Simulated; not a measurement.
# Relaxation around an S vacancy in SbIrS

An S vacancy in SbIrS, a crystal with space group Pca2₁: neutral, in a supercell of 23 atoms. The atoms were relaxed with PBEsol.

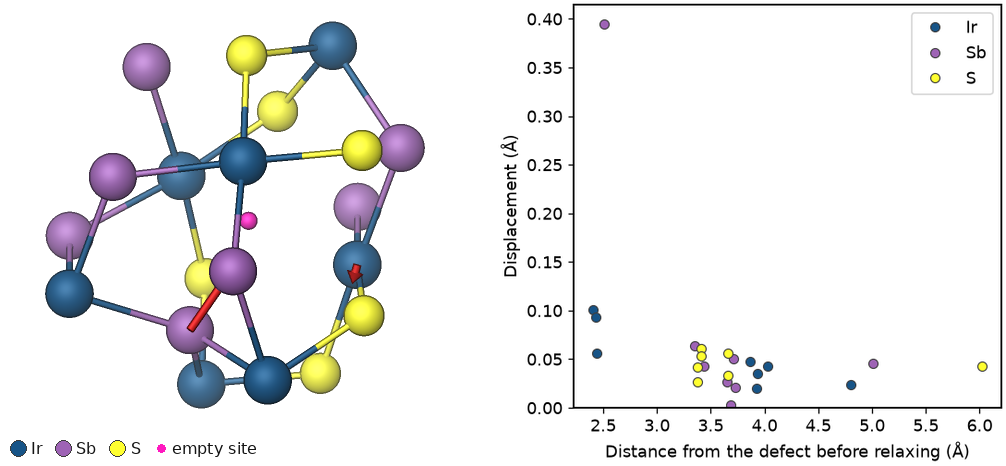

Left: the surroundings of the defect before relaxing, with arrows 4 times as long as the displacements. Right: how far each atom moves.

The nearest neighbours of the empty site are three Ir and one Sb. Some of them move toward it and others away: Ir from 2.40–2.44 Å to 2.42–2.52 Å; Sb from 2.51 Å to 2.11 Å. The largest displacement is 0.40 Å; beyond 4.3 Å, half the shortest distance between a defect and its periodic image, no atom moves by more than 0.05 Å.

Run time: 19 s on 4 threads of Arm Neoverse V2, shared host (relaxation of atoms, PBEsol, Sb8Ir8S7, 23 atoms, k-mesh 1×1×1, cutoff 420 eV).
